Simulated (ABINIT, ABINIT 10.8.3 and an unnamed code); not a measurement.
# Do two plane-wave codes agree on Rb2LiAlF6 (Fm-3m)?

Wanted: a cross-check of GW on Rb2LiAlF6 (Fm-3m) between programs and kinds of potentials.

Main program and level: ABINIT 10.8.3 and the unnamed code; PBEsol and many-body steps on it, plane waves.

### Step 1. Starting point

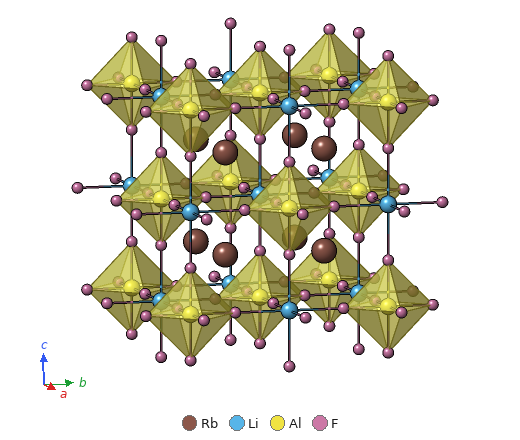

The cell as given, slightly off an axis (rubidium brown, lithium blue, aluminium yellow, fluorine pink). This picture shows the conventional cell, with its axes. Some periodic images of atoms are drawn too.

The cell and positions are those that the Materials Project relaxed with its own functionals (PBE, PBE+U or r2SCAN), kept fixed.

### Step 2. Empty states on the mesh, 2×2×2 mesh, 283 bands

This step: ABINIT 10.8.3; DFT, PBEsol, plane waves, norm-conserving pseudopotentials.

The sums over transitions need many empty states on a uniform mesh; this step solves for them.

File run.abi:

```
acell 3*1.0 Angstrom
rprim 
  0.000000000000 4.113943000000 4.113943000000
  4.113943000000 0.000000000000 4.113943000000
  4.113943000000 4.113943000000 -0.000000000000
ntypat 4
znucl 37 3 13 9
natom 10
typat 1 1 2 3 4 4 4 4 4 4
xred 
  0.750000000000 0.750000000000 0.750000000000
  0.250000000000 0.250000000000 0.250000000000
  0.500000000000 0.500000000000 0.500000000000
  0.000000000000 0.000000000000 0.000000000000
  0.774175000000 0.225825000000 0.225825000000
  0.225825000000 0.225825000000 0.774175000000
  0.225825000000 0.774175000000 0.774175000000
  0.225825000000 0.774175000000 0.225825000000
  0.774175000000 0.225825000000 0.774175000000
  0.774175000000 0.774175000000 0.225825000000
pp_dirpath "pseudos"
pseudos "Rb.upf, Li.upf, Al.upf, F.upf"
ecut 36
ngkpt 2 2 2
nshiftk 1
shiftk 0 0 0
kptopt 1
chksymbreak 0
iscf -2
irdden 1
istwfk *1
nband 283
nbdbuf 24
tolwfr 1e-09
nstep 60
prtvol 0
indata_prefix "in"
outdata_prefix "out"
tmpdata_prefix "tmp"
```

Started as:

```
> OMP_NUM_THREADS=1 mpirun -n 4 abinit run.abi > log
```

Numbers of over 12 decimals in the logs are rounded to 6 here.

What it wrote:

```text
.Version 10.8.3 of ABINIT. v10.8.2 released Aug 2026.

 Symmetries : space group Fm -3 m (#225); Bravais cF (face-center cubic)
[... echo of the input left out ...]
== DATASET  1 ==================================================================
-   mpi_nproc: 4, omp_nthreads: 1 (-1 if OMP is not activated)
-    --> not optimal distribution: autoparal keyword recommended in input file <--

--- !DatasetInfo
iteration_state: {dtset: 1, }
dimensions: {natom: 10, nkpt: 3, mband: 283, nsppol: 1, nspinor: 1, nspden: 1, mpw: 9756, }
cutoff_energies: {ecut:  36.0, pawecutdg:  -1.0, }
[...]
2.82779    2.82779    2.82779    2.83981    2.90779    2.90779    2.90780    2.93367
   2.93367    2.93369    2.96251    2.96266    2.99327    2.99793    2.99910    3.00223
   3.03684    3.04035    3.04255
 prteigrs : prtvol=0 or 1, do not print more k-points.

== END DATASET(S) ==============================================================
================================================================================

 -outvars: echo values of variables after computation  --------
            nband         283
             nkpt           3
          spgroup         225
 [... the other variables as echoed above ...]

 Calculation completed.
```

It took 3.2 min on 4 MPI ranks of Arm Neoverse V1, shared host; peak memory 0.49 GiB; 13 min of CPU time.

Numbers from this step:

| Property | Result |
| --- | --- |
| gap | 7.106 eV |
| k of the valence top | 0, 0, 0 |
| k of the conduction bottom | 0, 0, 0 |
| least direct gap | 7.106 eV |
| k points computed | 3 |
| lowest point of the top converged band, above the valence top | 76.0221 eV |

On this mesh the gap is 7.106 eV.

The density comes from a self-consistent run that is not shown.

### Step 3. Screening, 2×2×2 mesh, 125 bands, screening to 114.3 eV

The RPA dielectric matrix is built and inverted for each q.

This step: RPA screening on PBEsol, plane waves, norm-conserving pseudopotentials.

Edit run.abi of step 2 so:

```diff
@@ -28,10 +28,11 @@
 chksymbreak 0
-iscf -2
-irdden 1
 istwfk *1
-nband 283
-nbdbuf 24
-tolwfr 1e-09
-nstep 60
-prtvol 0
+occopt 1
+irdwfk 1
+optdriver 3
+nband 125
+ecuteps 4.2
+inclvkb 2
+awtr 1
+symchi 1
 indata_prefix "in"
```

What it wrote:

```text
.Version 10.8.3 of ABINIT. v10.8.2 released Aug 2026.

 Symmetries : space group Fm -3 m (#225); Bravais cF (face-center cubic)
[... echo of the input left out ...]
== DATASET  1 ==================================================================
-   mpi_nproc: 4, omp_nthreads: 1 (-1 if OMP is not activated)

--- !DatasetInfo
iteration_state: {dtset: 1, }
dimensions: {natom: 10, nkpt: 3, mband: 125, nsppol: 1, nspinor: 1, nspden: 1, mpw: 9756, }
cutoff_energies: {ecut:  36.0, pawecutdg:  -1.0, }
electrons: {nelect:   6.60000000E+01, charge:   0.00000000E+00, occopt:   1.00000000E+00, tsmear:   1.00000000E-02, }

 SCREENING: Calculation of the susceptibility and dielectric matrices

 Based on a program developped by R.W. Godby, V. Olevano, G. Onida, and L. Reining.
 Incorporated in ABINIT by V. Olevano, G.-M. Rignanese, and M. Torrent.
.Using double precision arithmetic ; gwpc =  8

[... cell and pseudopotentials left out ...]
--------------------------------------------------------------------------------

 ==== K-mesh for the wavefunctions ====
 Number of points in the irreducible wedge :     3
[... list of points left out ...]
 Together with 48 symmetry operations and time-reversal symmetry
 yields     8 points in the full Brillouin Zone.

 ==== Q-mesh for the screening function ====
 Number of points in the irreducible wedge :     3
[... list of points left out ...]
 Together with 48 symmetry operations and time-reversal symmetry
 yields     8 points in the full Brillouin Zone.

 setmesh: FFT mesh size selected  =    40x   40x   40
          total number of points  =        64000

 vcoul_init : cutoff-mode = AUXILIARY_FUNCTION
 q-points for optical limit:   1
     1)      0.000010    0.000020    0.000030

- screening: taking advantage of time-reversal symmetry
- Maximum band index for partially occupied states nbvw = 33
- Remaining bands to be divided among processors   nbcw = 92
- Number of bands treated by each node ~23

 Number of electrons calculated from density =   66.0000; Expected =   66.0000
 average of density, n =  0.070233
 r_s =    1.5036
 omega_plasma =   25.5639 [eV]

 calculating chi0 at frequencies [eV] :
  1    0.000000E+00    0.000000E+00
  2    0.000000E+00    2.556389E+01

--------------------------------------------------------------------------------
  q-point number  1        q = ( 0.000000, 0.000000, 0.000000) [r.l.u.]
--------------------------------------------------------------------------------
[... chi0 elements left out ...]
 For q-point:  0.000010 0.000020 0.000030
  dielectric constant =   2.0799
  dielectric constant without local fields =   2.2595

  Average fulfillment of the sum rule on Im[epsilon] for q-point    1 :     42.13  [%]
[... wings left out ...]
  q-point number  2        q = ( 0.500000, 0.000000, 0.000000) [r.l.u.]
--------------------------------------------------------------------------------
[... chi0 elements left out ...]
  Average fulfillment of the sum rule on Im[epsilon] for q-point    2 :     48.11  [%]

 [... 1 further q-points ...]
```

Elapsed: 38 s, on 4 MPI ranks; peak memory 1.6 GiB; 2.5 min of CPU time.

Numbers from this step:

| Property | Result |
| --- | --- |
| ε∞ with local fields, on this mesh, along the program's q direction | 2.080 |
| the same without local fields | 2.260 |
| plasma frequency | 25.56 eV |
| plane waves in the screening matrix | 387 |

Local fields lower ε∞ by 8 %. On a Γ-centred mesh this coarse the value itself is usually too large, while a short band sum pulls it down.

### Step 4. ABINIT, norm-conserving, Godby-Needs plasmon pole

The self-energy is evaluated for the states that the input lists, and the levels follow from it, in one-shot runs by the linearised quasiparticle equation.

This step: G0W0 on PBEsol, plane waves, norm-conserving pseudopotentials.

Edit run.abi of step 3 so:

```diff
@@ -31,8 +31,15 @@
 irdwfk 1
-optdriver 3
+optdriver 4
 nband 125
+gwcalctyp 0
+ecutsigx 36
+symsigma 1
+nkptgw 1
+kptgw 
+  0.0000000000 0.0000000000 0.0000000000
+bdgw 
+  31 37
 ecuteps 4.2
-inclvkb 2
-awtr 1
-symchi 1
+irdscr 1
+ppmodel 1
 indata_prefix "in"
```

What it wrote:

```text
.Version 10.8.3 of ABINIT. v10.8.2 released Aug 2026.

 Symmetries : space group Fm -3 m (#225); Bravais cF (face-center cubic)
[... echo of the input left out ...]
== DATASET  1 ==================================================================
-   mpi_nproc: 4, omp_nthreads: 1 (-1 if OMP is not activated)

--- !DatasetInfo
iteration_state: {dtset: 1, }
dimensions: {natom: 10, nkpt: 3, mband: 125, nsppol: 1, nspinor: 1, nspden: 1, mpw: 9756, }
cutoff_energies: {ecut:  36.0, pawecutdg:  -1.0, }
electrons: {nelect:   6.60000000E+01, charge:   0.00000000E+00, occopt:   1.00000000E+00, tsmear:   1.00000000E-02, }

 SIGMA: Calculation of the GW corrections

 Based on a program developped by R.W. Godby, V. Olevano, G. Onida, and L. Reining.
 Incorporated in ABINIT by V. Olevano, G.-M. Rignanese, and M. Torrent.
.Using double precision arithmetic ; gwpc =  8

[... cell and pseudopotentials left out ...]
--------------------------------------------------------------------------------

 ==== K-mesh for the wavefunctions ====
 Number of points in the irreducible wedge :     3
[... list of points left out ...]
 Together with 48 symmetry operations and time-reversal symmetry
 yields     8 points in the full Brillouin Zone.

 ==== Q-mesh for screening function ====
 Number of points in the irreducible wedge :     3
[... list of points left out ...]
 Together with 48 symmetry operations and time-reversal symmetry
 yields     8 points in the full Brillouin Zone.

 vcoul_init : cutoff-mode = AUXILIARY_FUNCTION
 q-points for optical limit:   1
     1)      0.000010    0.000020    0.000030
 setmesh: FFT mesh size selected  =    60x   60x   60
          total number of points  =       216000

 Number of electrons calculated from density =   66.0000; Expected =   66.0000
 average of density, n =  0.070233
 r_s =    1.5036
 omega_plasma =   25.5639 [eV]

 === KS Band Gaps ===
  >>>> For spin  1
   Minimum direct gap =   7.1057 [eV], located at k-point      :   0.0000  0.0000  0.0000
   Fundamental gap    =   7.1057 [eV], Top of valence bands at :   0.0000  0.0000  0.0000
                                       Bottom of conduction at :   0.0000  0.0000  0.0000
 SIGMA fundamental parameters:
 PLASMON POLE MODEL  1
 number of plane-waves for SigmaX                 9721
 number of plane-waves for SigmaC and W            387
 number of plane-waves for wavefunctions          9721
 number of bands                                   125
 number of independent spin polarizations            1
 number of spinorial components                      1
 number of k-points in IBZ                           3
 number of q-points in IBZ                           3
 number of symmetry operations                      48
 number of k-points in BZ                            8
 number of q-points in BZ                            8
 number of frequencies for dSigma/dE                 9
 frequency step for dSigma/dE [eV]                0.25
 number of omega for Sigma on real axis              0
 max omega for Sigma on real axis  [eV]           0.00
 zcut for avoiding poles [eV]                     0.10

 EPSILON^-1 parameters (SCR file):
 dimension of the eps^-1 matrix on file            387
 dimension of the eps^-1 matrix used               387
 number of plane-waves for wavefunctions          9721
 number of bands                                   125
 number of q-points in IBZ                           3
 number of frequencies                               2
 number of real frequencies                          1
 number of imag frequencies                          1

 matrix elements of self-energy operator (all in [eV])

 Perturbative Calculation

--- !SelfEnergy_ee
iteration_state: {dtset: 1, }
kpoint     : [   0.000,    0.000,    0.000, ]
spin       : 1
KS_gap     :    7.106
QP_gap     :   10.911
Delta_QP_KS:    3.805
data: !SigmaeeData |
     Band     E0 <VxcDFT>   SigX SigC(E0)      Z dSigC/dE  Sig(E)    E-E0       E
       31  -0.981 -22.664 -30.111   5.119   0.821  -0.218 -24.575  -1.911  -2.892
       32  -0.981 -22.664 -30.111   5.119   0.821  -0.218 -24.575  -1.911  -2.892
       33  -0.981 -22.664 -30.111   5.119   0.821  -0.218 -24.575  -1.911  -2.892
       34   6.125 -10.242  -5.547  -2.582   0.897  -0.115  -8.348   1.894   8.019
       35   8.752  -9.683  -4.677  -2.533   0.899  -0.113  -7.461   2.223  10.975
       36   8.752  -9.683  -4.677  -2.533   0.899  -0.113  -7.461   2.223  10.975
       37   8.752  -9.683  -4.677  -2.533   0.899  -0.113  -7.461   2.223  10.975

== END DATASET(S) ==============================================================
================================================================================

 -outvars: echo values of variables after computation  --------
           etotal      0.0000000000E+00
            nband         125
             nkpt           3
          spgroup         225
 [... the other variables as echoed above ...]

 Calculation completed.
```

Wall time 10 s (4 MPI ranks); peak memory 1.1 GiB; 40 s of CPU time.

This step gave:

| Quantity | Value |
| --- | --- |
| G0W0 gap on the points computed | 10.91 eV |
| starting gap on the mesh | 7.106 eV |
| k of the valence top | 0, 0, 0 |
| k of the conduction bottom | 0, 0, 0 |
| Z at the valence top | 0.821 |
| Z at the conduction bottom | 0.897 |
| least direct G0W0 gap on the computed points | 10.91 eV |

The gap on the mesh goes from 7.11 eV to 10.91 eV, a correction of +3.81 eV.

### Step 5. Screening, 2×2×2 mesh, 125 bands, screening to 114.3 eV

This step: RPA screening on PBEsol, plane waves, norm-conserving pseudopotentials.

Edit run.abi of step 4 so:

```diff
@@ -31,15 +31,14 @@
 irdwfk 1
-optdriver 4
+optdriver 3
 nband 125
-gwcalctyp 0
-ecutsigx 36
-symsigma 1
-nkptgw 1
-kptgw 
-  0.0000000000 0.0000000000 0.0000000000
-bdgw 
-  31 37
 ecuteps 4.2
-irdscr 1
-ppmodel 1
+inclvkb 2
+awtr 1
+symchi 1
+gwcalctyp 2
+nfreqre 16
+freqremax 40 eV
+nfreqim 8
+spmeth 1
+nomegasf 120
 indata_prefix "in"
```

What it wrote:

```text
.Version 10.8.3 of ABINIT. v10.8.2 released Aug 2026.

 Symmetries : space group Fm -3 m (#225); Bravais cF (face-center cubic)
[... echo of the input left out ...]
== DATASET  1 ==================================================================
-   mpi_nproc: 4, omp_nthreads: 1 (-1 if OMP is not activated)

--- !DatasetInfo
iteration_state: {dtset: 1, }
dimensions: {natom: 10, nkpt: 3, mband: 125, nsppol: 1, nspinor: 1, nspden: 1, mpw: 9756, }
cutoff_energies: {ecut:  36.0, pawecutdg:  -1.0, }
electrons: {nelect:   6.60000000E+01, charge:   0.00000000E+00, occopt:   1.00000000E+00, tsmear:   1.00000000E-02, }

 SCREENING: Calculation of the susceptibility and dielectric matrices

 Based on a program developped by R.W. Godby, V. Olevano, G. Onida, and L. Reining.
 Incorporated in ABINIT by V. Olevano, G.-M. Rignanese, and M. Torrent.
.Using double precision arithmetic ; gwpc =  8

[... cell and pseudopotentials left out ...]
--------------------------------------------------------------------------------

 ==== K-mesh for the wavefunctions ====
 Number of points in the irreducible wedge :     3
[... list of points left out ...]
 Together with 48 symmetry operations and time-reversal symmetry
 yields     8 points in the full Brillouin Zone.

 ==== Q-mesh for the screening function ====
 Number of points in the irreducible wedge :     3
[... list of points left out ...]
 Together with 48 symmetry operations and time-reversal symmetry
 yields     8 points in the full Brillouin Zone.

 setmesh: FFT mesh size selected  =    40x   40x   40
          total number of points  =        64000

 vcoul_init : cutoff-mode = AUXILIARY_FUNCTION
 q-points for optical limit:   1
     1)      0.000010    0.000020    0.000030

- screening: taking advantage of time-reversal symmetry
- Maximum band index for partially occupied states nbvw = 33
- Remaining bands to be divided among processors   nbcw = 92
- Number of bands treated by each node ~23

 Number of electrons calculated from density =   66.0000; Expected =   66.0000
 average of density, n =  0.070233
 r_s =    1.5036
 omega_plasma =   25.5639 [eV]

 calculating chi0 at frequencies [eV] :
  1    0.000000E+00    0.000000E+00
  2    2.666667E+00    0.000000E+00
  3    5.333333E+00    0.000000E+00
[...]
23    0.000000E+00    6.510677E+01
 24    0.000000E+00    9.167104E+01

--------------------------------------------------------------------------------
  q-point number  1        q = ( 0.000000, 0.000000, 0.000000) [r.l.u.]
--------------------------------------------------------------------------------
[... chi0 elements left out ...]
  [... further frequencies ...]

 No. of calculated frequencies >  15, stop printing
 For q-point:  0.000010 0.000020 0.000030
  dielectric constant =   2.0806
  dielectric constant without local fields =   2.2604

  Average fulfillment of the sum rule on Im[epsilon] for q-point    1 :     42.13  [%]
[... wings left out ...]
  q-point number  2        q = ( 0.500000, 0.000000, 0.000000) [r.l.u.]
--------------------------------------------------------------------------------
[... chi0 elements left out ...]
  [... further frequencies ...]

 No. of calculated frequencies >  15, stop printing
  Average fulfillment of the sum rule on Im[epsilon] for q-point    2 :     48.11  [%]

 [... 1 further q-points ...]
```

Elapsed: 48 s, on 4 MPI ranks; peak memory 2.5 GiB.

This step gave:

* ε∞ with local fields, on this mesh, along the program's q direction: 2.081
* the same without local fields: 2.260
* plasma frequency: 25.56 eV
* plane waves in the screening matrix: 387

(Continued in part 2 of 2.)

[Paths, hosts, dates, memory and timing lines, banners, echoed tables and standing remarks are left out of the program output.]

[Logs are printed without paths, hosts, clocks, repeated set-up lines and the standing remarks that a program may print on its own settings, such as how far it seeks lower states.]

[Runs of the session that timed out or met a known fault of the program may be left out.]

[Hosts, paths, dates, database ids (printed as entryN), source tags and the programs' standing remarks are cut or masked in the printed files.]

[G0W0 gaps are taken among the corrected bands and points alone; a level outside them can change the order at an edge.]

[Where the unnamed code stands beside ABINIT at settings called matched, ABINIT's density can come from a denser mesh and the files from another edition; pairs whose starting gaps differed by over 0.03 eV were left out, so agreement reads better than it is.]
